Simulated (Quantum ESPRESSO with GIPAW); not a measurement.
# Chemical-shift anisotropy of ²⁹Si in CaAl₂Si₂H₂O₉·H₂O

Lawsonite (CaAl₂Si₂H₂O₉·H₂O), space group Cmcm, No. 63. GIPAW with PBEsol, as programmed for Quantum ESPRESSO, gave the shielding tensors, after the atoms had been relaxed with PBEsol-D3(BJ) in the given cell. A straight line, fitted to 9 measured shifts of other solids with a scatter of 1.6 ppm, turns shielding into shift; the zero is tetramethylsilane. The plot shows what the Si site would give in a powder that doesn't spin, from the shielding tensor alone; couplings to other nuclei are left out, and 0.88 ppm of broadening is added.

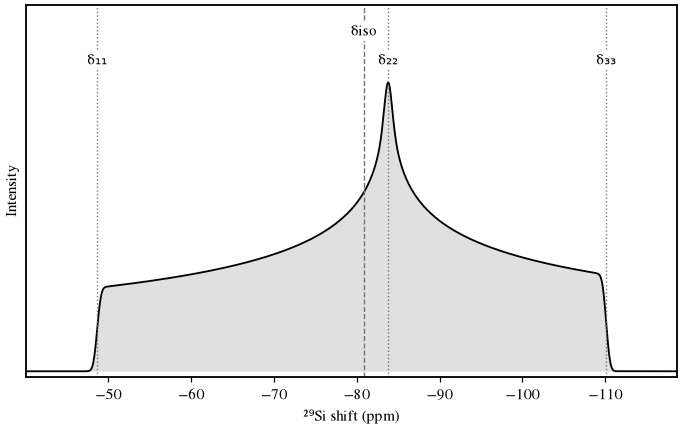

Each Si atom has four O at 1.63 to 1.66 Å, one of them bridging. The pattern begins at δ₁₁ = −48.7 ppm, peaks at δ₂₂ = −83.8 ppm and ends at δ₃₃ = −110.1 ppm: the shifts with the field along each of the tensor's own axes. The span is 61.4 ppm and the skew −0.14. Fast spinning at the magic angle would gather all this into one line at the mean, −80.9 ppm.

Unless a measurement is named, the values are calculated.

Wall times in the study that this comes from, which may hold more runs than are used here (PBEsol, CaAl2Si2H4O10, 38 atoms, k-mesh 3×3×1, cutoff 55 Ry), all on 4 MPI ranks of Arm Neoverse V1, shared host:

| program | run | wall time |
| --- | --- | --- |
| Quantum ESPRESSO's pw.x | SCF | 5 min |
| Quantum ESPRESSO's gipaw.x | NMR shieldings | 45 min |

Each time is that of one step. Some steps read the files of earlier runs, which need not all be listed here.

[This study's Quantum ESPRESSO runs used a patched development version (8.0dev).]
